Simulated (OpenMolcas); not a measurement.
**Cr⁴⁺ among point charges: CASSCF and CASPT2 levels and susceptibility**

Aim: the splitting of the states of Cr⁴⁺ in the field of 6 point charges, its lowest levels with spin-orbit coupling and its magnetic susceptibility.

Method: state-averaged CASSCF and CASPT2, spin-orbit coupling by RASSI with atomic mean-field integrals. Code: OpenMolcas 26.06.

### 1 The system

* Species: Cr⁴⁺ (chromium, Z = 24, 20 electrons)
* Basis: ANO-RCC-VDZP [5s4p2d1f], 34 functions
* Scalar Hamiltonian: DKH2, point nucleus
* Inactive shells: 1s 2s 2p 3s 3p
* Active space: 2 electrons in 5 orbitals (3d)
* Some configurations of this space: 3d²
* Orbitals: optimised for each spin and parity, averaged over all roots

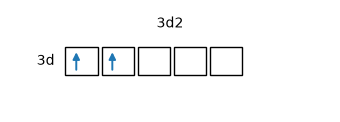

Occupation of the outer shells (arrows by Hund's rule).

The ion sits among 6 point charges of -1.5 e arranged as a tetragonal octahedron (D4h), 1.88 Å from the ion, with the axial distance 1.730 Å.

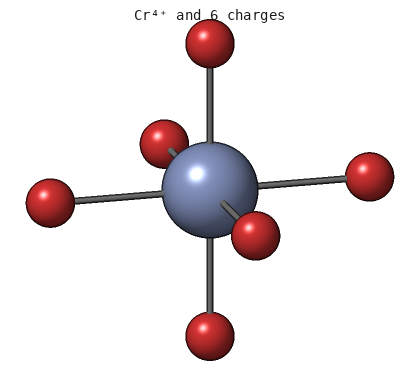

The ion and the point charges (red).

The work runs as a chain of OpenMolcas steps in one folder; each step below is one input file. Labels, J, g values, rates, χT and fits are worked out afterwards by a script from the matrices that RASSI stores. The input lists half of the charges; inversion (Group=XYZ) makes the rest.

### 2 Basis and integrals

File a.inp:

```
&GATEWAY
Coord
1

Cr 0.0 0.0 0.0
Basis=ANO-RCC-VDZP
Group=XYZ
NoMove
AngMom=0.0 0.0 0.0
AMFI
XField
3 Angstrom 0
1.880000 0.000000 0.000000 -1.500000
0.000000 1.880000 0.000000 -1.500000
0.000000 0.000000 1.729600 -1.500000
&SEWARD
```

Standard output:

```text
Basis set label: CR.ANO-RCC...5S4P2D1F.

      Electronic valence basis set:
      ------------------
      Associated Effective Charge  24.000000 au
      Associated Actual Charge     24.000000 au
      Nuclear Model: Point charge

      Shell  nPrim  nBasis  Cartesian Spherical Contaminant
         s      21       5        X
         p      15       4        X
         d      10       2                 X
         f       6       1                 X
                  Relativistic Douglas-Kroll-Hess integrals:
                    - DKH order of Hamiltonian: 2
                    - DKH order of Properties : 0
                  Atomic mean-field integrals
```

### 3 Reference wave functions, triplets of even parity, 10 roots

File a.inp:

```
&RASSCF
FileOrb=start.orb
Symmetry=1
Spin=3
nActEl=2 0 0
Inactive=3 6
Ras2=5 0
CIRoot=10 10 1
SDav=10
CIMx=300
Iter=120 100
PrWF=0.3
OrbListing=Nothing
MaxOrb=0
>>> COPY $Project.JobIph JOB001
```

start.orb holds the contracted functions of the basis, ordered by shell, or the orbitals of the step before.

Standard output (excerpt; [...] marks lines left out):

```text
[...]
      Number of active orbitals                  5
[...]
      Spin quantum number                      1.0
[...]
      Active orbitals                            5   0
[...]
      Number of CSFs                            10
      Number of root(s) required                10
[...]
      Convergence after  8 iterations
[...]
      Natural orbitals and occupation numbers for root  1
      sym 1:   0.858063   0.858063   0.000000   0.141937   0.141937
      Natural orbitals and occupation numbers for root  2
      sym 1:   0.858063   0.141937   0.141937   0.858063   0.000000
      Natural orbitals and occupation numbers for root  3
      sym 1:   0.195840   0.804160  -0.000000   0.804160   0.195840
::    RASSCF root number  1 Total energy:  -1056.43955120
::    RASSCF root number  2 Total energy:  -1056.43955120
::    RASSCF root number  3 Total energy:  -1056.43596775
[...]
::    RASSCF root number  7 Total energy:  -1056.40649211
::    RASSCF root number  8 Total energy:  -1056.34879282
::    RASSCF root number  9 Total energy:  -1056.33461854
::    RASSCF root number 10 Total energy:  -1056.33461854
```

### 4 CASSCF: singlets of even parity, 15 roots

File a.inp:

```
&RASSCF
FileOrb=start.orb
Symmetry=1
Spin=1
nActEl=2 0 0
Inactive=3 6
Ras2=5 0
CIRoot=15 15 1
SDav=15
CIMx=300
Iter=120 100
PrWF=0.3
OrbListing=Nothing
MaxOrb=0
>>> COPY $Project.JobIph JOB002
```

Standard output (excerpt; [...] marks lines left out):

```text
[...]
      Number of active orbitals                  5
[...]
      Spin quantum number                      0.0
[...]
      Active orbitals                            5   0
[...]
      Number of CSFs                            15
      Number of root(s) required                15
[...]
      Convergence after  7 iterations
[...]
      Natural orbitals and occupation numbers for root  1
      sym 1:   0.662659   0.662659  -0.000000   0.337341   0.337341
      Natural orbitals and occupation numbers for root  2
      sym 1:   0.337341   0.662659   0.000000   0.662659   0.337341
      Natural orbitals and occupation numbers for root  3
      sym 1:   0.249856   1.178780   0.141156   0.249856   0.180353
::    RASSCF root number  1 Total energy:  -1056.36278507
::    RASSCF root number  2 Total energy:  -1056.36278507
::    RASSCF root number  3 Total energy:  -1056.36014047
[...]
::    RASSCF root number 12 Total energy:  -1056.30315444
::    RASSCF root number 13 Total energy:  -1056.30315444
::    RASSCF root number 14 Total energy:  -1056.29668902
::    RASSCF root number 15 Total energy:  -1056.14654051
```

### 5 State interaction with spin-orbit coupling

File a.inp:

```
&RASSI
NrOfJobIphs=2 10 15
1 2 3 4 5 6 7 8 9 10
1 2 3 4 5 6 7 8 9 10 11 12 13 14 15
IphNames
JOB001
JOB002
EJob
SpinOrbit
DIPRint=1.0
SOCoupling=1000.0
Subsets=2
Property=9
'ANGMOM' 1 'ANGMOM' 2 'ANGMOM' 3 'MLTPL  1' 1 'MLTPL  1' 2 'MLTPL  1' 3
'AMFI' 1 'AMFI' 2 'AMFI' 3
SOProperty=3
'ANGMOM' 1 'ANGMOM' 2 'ANGMOM' 3
```

Standard output (excerpt; [...] marks lines left out):

```text
SPIN-FREE ENERGIES:
  (Shifted by EMIN (a.u.) =      -1056.4395512006)
 SF State       Relative EMIN(au)   Rel lowest level(eV)    D:o, cm**(-1)      L_eff
     1             0.0000000000        0.0000000000              0.0000         3.0
     2             0.0000000000        0.0000000000              0.0000         3.0
     3             0.0035834489        0.0975106128            786.4761         3.0
     4             0.0147259573        0.4007137128           3231.9741         3.0
     5             0.0147259573        0.4007137128           3231.9741         3.0
     6             0.0178075933        0.4845692993           3908.3150         3.0
     7             0.0330590936        0.8995837655           7255.6324         3.0
    11             0.0767661317        2.0889128597          16848.2185         2.2
    12             0.0767661317        2.0889128597          16848.2185         2.2
    13             0.0794107279        2.1608759890          17428.6402         2.5
[...]
Eigenvalues of complex Hamiltonian:
   -----------------------------------
  (Shifted by EMIN (a.u.) =      -1056.4395512006)
 SO State       Relative EMIN(au)   Rel lowest level(eV)    D:o, cm**(-1)     J-value
     1            -0.0018851718        0.0000000000              0.0000         1.7
     2            -0.0016912985        0.0052755607             42.5503         1.9
     3            -0.0003611923        0.0414695938            334.4748         1.9
     4            -0.0003611923        0.0414695938            334.4748         1.9
     5             0.0005012975        0.0649391380            523.7695         1.8
     6             0.0013927479        0.0891967397            719.4202         2.1
     7             0.0035588575        0.1481395832           1194.8263         3.0
     8             0.0035588575        0.1481395832           1194.8263         3.0
     9             0.0040017203        0.1601904953           1292.0235         3.2
    10             0.0145650259        0.4476326834           3610.4011         2.6
    11             0.0145661662        0.4476637115           3610.6513         2.5
[...]
```

These steps took 3.3 s in all on 1 thread, shared host.

Spin-free states, with their symmetry labels:

| state | degeneracy | E (cm-1) | free-ion L (%) |
| --- | --- | --- | --- |
| 3E | 2 | 0 | F (99) |
| 3A2 | 1 | 786 | F (100) |
| 3E | 2 | 3232 | F (99) |
| 3B2 | 1 | 3908 | F (100) |
| 3B1 | 1 | 7256 | F (100) |
| 1E | 2 | 16848 | D (94) |
| 1A1 | 1 | 17429 | D (81) |
| 1B2 | 1 | 18017 | D (97) |
| 1B1 | 1 | 19084 | D (88) |
| 3A2 | 1 | 19919 | P (100) |
| 3E | 2 | 23030 | P (99) |
| 1A2 | 1 | 25614 | G (100) |
| 1E | 2 | 25729 | G (96) |
| 1A1 | 1 | 26438 | G (91) |
| 1B2 | 1 | 27022 | G (97) |
| 1B1 | 1 | 29561 | G (88) |
| 1E | 2 | 29936 | G (98) |
| 1A1 | 1 | 31355 | G (89) |
| 1A1 | 1 | 64308 | S (98) |

With spin-orbit coupling:

```json
{"E (cm-1)": "0.0", "Degeneracy": "1", "Label": "B1", "2S+1": "3", "g": ""}
{"E (cm-1)": "42.6", "Degeneracy": "1", "Label": "B2", "2S+1": "3", "g": ""}
{"E (cm-1)": "334.5", "Degeneracy": "2", "Label": "E", "2S+1": "3", "g": "0.00 0.00 3.34"}
{"E (cm-1)": "523.8", "Degeneracy": "1", "Label": "A1", "2S+1": "3", "g": ""}
{"E (cm-1)": "719.4", "Degeneracy": "1", "Label": "A2", "2S+1": "3", "g": ""}
{"E (cm-1)": "1195", "Degeneracy": "2", "Label": "E", "2S+1": "3", "g": "0.00 0.00 3.21"}
{"E (cm-1)": "1292", "Degeneracy": "1", "Label": "A1", "2S+1": "3", "g": ""}
{"E (cm-1)": "3610", "Degeneracy": "1", "Label": "B2", "2S+1": "3", "g": ""}
{"E (cm-1)": "3611", "Degeneracy": "1", "Label": "B1", "2S+1": "3", "g": ""}
{"E (cm-1)": "3622", "Degeneracy": "2", "Label": "E", "2S+1": "3", "g": "0.00 0.00 0.05"}
{"E (cm-1)": "3670", "Degeneracy": "1", "Label": "A2", "2S+1": "3", "g": ""}
{"E (cm-1)": "3756", "Degeneracy": "1", "Label": "A1", "2S+1": "3", "g": ""}
{"E (cm-1)": "4345", "Degeneracy": "2", "Label": "E", "2S+1": "3", "g": "0.00 0.00 3.06"}
{"E (cm-1)": "4419", "Degeneracy": "1", "Label": "B1", "2S+1": "3", "g": ""}
{"E (cm-1)": "7718", "Degeneracy": "1", "Label": "B2", "2S+1": "3", "g": ""}
{"E (cm-1)": "7723", "Degeneracy": "2", "Label": "E", "2S+1": "3", "g": "0.00 0.00 4.75"}
{"E (cm-1)": "17235", "Degeneracy": "2", "Label": "E", "2S+1": "1", "g": "0.00 0.00 1.71"}
{"E (cm-1)": "17789", "Degeneracy": "1", "Label": "A1", "2S+1": "1", "g": ""}
{"E (cm-1)": "18404", "Degeneracy": "1", "Label": "B2", "2S+1": "1", "g": ""}
{"E (cm-1)": "19450", "Degeneracy": "1", "Label": "B1", "2S+1": "1", "g": ""}
{"E (cm-1)": "20355", "Degeneracy": "2", "Label": "E", "2S+1": "3", "g": "0.00 0.00 3.97"}
{"E (cm-1)": "20355", "Degeneracy": "1", "Label": "A1", "2S+1": "3", "g": ""}
{"E (cm-1)": "23277", "Degeneracy": "1", "Label": "A2", "2S+1": "3", "g": ""}
{"E (cm-1)": "23297", "Degeneracy": "1", "Label": "A1", "2S+1": "3", "g": ""}
```

Principal g values are given for doublets only; a zero marks a field direction without first-order Zeeman splitting.

Powder χT (cm³ K/mol): 0.00 at 2 K, 0.01 at 5 K, 0.02 at 10 K, 0.03 at 20 K, 0.09 at 50 K, 0.19 at 100 K, 0.30 at 150 K, 0.40 at 200 K, 0.50 at 250 K, 0.60 at 300 K.

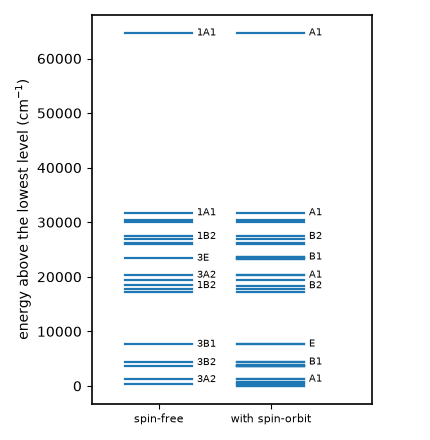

The states in the field without (left) and with (right) spin-orbit coupling.

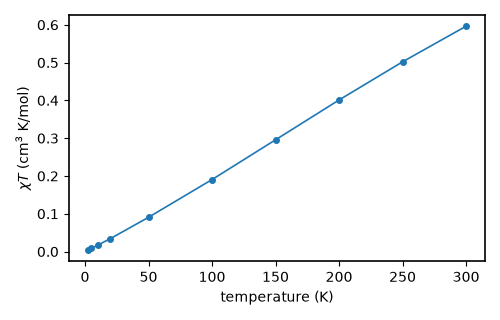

χT against temperature.

Orbitals of the lowest block (energies include the constant potential of the surroundings):

| shell | space | energy (hartree) | mean occupation | ⟨r²⟩ (bohr²) |
| --- | --- | --- | --- | --- |
| 1s | inactive | -221.7188 | 2.000 | 0.00539 |
| 2s | inactive | -26.3466 | 2.000 | 0.100 |
| 2p | inactive | -21.9769 | 6.000 | 0.0823 |
| 3s | inactive | -2.9799 | 2.000 | 0.890 |
| 3p | inactive | -1.6500 | 6.000 | 0.997 |
| 3d | RAS2 |  | 2.000 | 1.27 |

### 6 CASPT2: IPEA 0.25, imaginary shift 0.1 (closed shells correlated: 3s 3p)

File a.inp:

```
>>> COPY JOB001 $Project.JobIph
&CASPT2
Multistate=10 1 2 3 4 5 6 7 8 9 10
NoMult
Frozen=2 3
IPEA=0.25
Imaginary=0.1
MaxIter=60
WThr=0.0 0.3 0.05
PrWF=0.5
NoMix
>>> COPY JOB002 $Project.JobIph
&CASPT2
Multistate=15 1 2 3 4 5 6 7 8 9 10 11 12 13 14 15
NoMult
Frozen=2 3
IPEA=0.25
Imaginary=0.1
MaxIter=60
WThr=0.0 0.3 0.05
PrWF=0.5
NoMix
```

Standard output (excerpt; [...] marks lines left out):

```text
[...]
      Active orbitals                            5   0
[...]
      E2 (Variational):          -0.2297348834
      Total energy:           -1056.6692860840
[...]
::    CASPT2 Root  1     Total energy:  -1056.66928608
::    CASPT2 Root  2     Total energy:  -1056.66928609
[...]
::    CASPT2 Root 12     Total energy:  -1056.53877472
::    CASPT2 Root 13     Total energy:  -1056.53877471
::    CASPT2 Root 14     Total energy:  -1056.53223517
::    CASPT2 Root 15     Total energy:  -1056.41142491
```

This run took 1.2 s in all on 1 thread, shared host.

SS-CASPT2: lowest energy less the reference's lowest, -0.2297 hartree; reference weights 0.956 to 0.966.

Spin-free states, with their symmetry labels:

| state | degeneracy | E (cm-1) | free-ion L (%) |
| --- | --- | --- | --- |
| 3E | 2 | 0 | F (99) |
| 3A2 | 1 | 777 | F (100) |
| 3E | 2 | 3695 | F (99) |
| 3B2 | 1 | 4623 | F (100) |
| 3B1 | 1 | 8129 | F (100) |
| 1E | 2 | 13966 | D (94) |
| 1A1 | 1 | 15117 | D (81) |
| 1B2 | 1 | 15133 | D (97) |
| 1B1 | 1 | 16530 | D (88) |
| 3A2 | 1 | 17160 | P (100) |
| 3E | 2 | 20328 | P (99) |
| 1E | 2 | 23626 | G (96) |
| 1A2 | 1 | 24533 | G (100) |
| 1B2 | 1 | 24937 | G (97) |
| 1A1 | 1 | 25365 | G (91) |
| 1B1 | 1 | 27823 | G (88) |
| 1E | 2 | 28644 | G (98) |
| 1A1 | 1 | 30079 | G (89) |
| 1A1 | 1 | 56594 | S (98) |

With spin-orbit coupling:

```
E (cm-1)  Degeneracy  Label  2S+1               g
       0           1     B1     3                
      37           1     B2     3                
     330           2      E     3  0.00 0.00 3.35
     520           1     A1     3                
     720           1     A2     3                
    1190           2      E     3  0.00 0.00 3.26
    1280           1     A1     3                
    4070           1     B2     3                
    4080           1     B1     3                
    4080           2      E     3                
    4120           1     A2     3                
    4200           1     A1     3                
    5040           2      E     3  0.00 0.00 3.17
    5100           1     B1     3                
    8580           1     B2     3                
    8580           2      E     3  0.00 0.00 4.73
   14350           2      E     1  0.00 0.00 1.71
   15460           1     A1     1                
   15520           1     B2     1                
   16890           1     B1     1                
   17590           2      E     3  0.00 0.00 3.97
   17600           1     A1     3                
   20570           1     A2     3                
   20590           1     A1     3
```

Powder χT (cm³ K/mol): 0.00 at 2 K, 0.01 at 5 K, 0.02 at 10 K, 0.04 at 20 K, 0.09 at 50 K, 0.19 at 100 K, 0.30 at 150 K, 0.40 at 200 K, 0.50 at 250 K, 0.60 at 300 K.

### 7 The methods side by side

A. CASSCF
B. SS-CASPT2, IPEA 0.25, imaginary shift 0.1 (closed shells correlated: 3s 3p)

| method | ground state | first state of that spin (cm-1) | first gap with spin-orbit (cm-1) | χT at 300 K |
| --- | --- | --- | --- | --- |
| A | 3E | 3A2 786.5 | 42.6 | 0.60 |
| B | 3E | 3A2 777.4 | 37.3 | 0.60 |

### 8 Summary of results

| quantity | value |
| --- | --- |
| method | SS-CASPT2, IPEA 0.25, imaginary shift 0.1 (closed shells correlated: 3s 3p) |
| spin-free ground state | 3E, 2-fold in its orbital part |
| first state of the same spin within the active space | 3A2 at 777 cm⁻¹ |
| lowest level | 1-fold B1 |
| next level | 37.3 cm⁻¹ |
| χT at 300 K | 0.60 cm³ K/mol |
| effective moment at 300 K | 2.19 μB |

Cost by method:

| method | time of its own steps | time with the reference |
| --- | --- | --- |
| A. CASSCF | 3.3 s | 3.3 s |
| B. SS-CASPT2, IPEA 0.25, imaginary shift 0.1, +3s 3p | 1.2 s | 4.4 s |

Times are of one thread on a shared host.

In words: The spin-free ground state (3E) comes to 99 % from free-ion F terms and keeps the highest spin of the shell. χT at 300 K is 0.60, against 1.00 cm³ K/mol for the spin alone, so spin-orbit coupling lowers it. The field of point charges can differ much from that of real complexes. This is an electrostatic model: the charges have no orbitals.
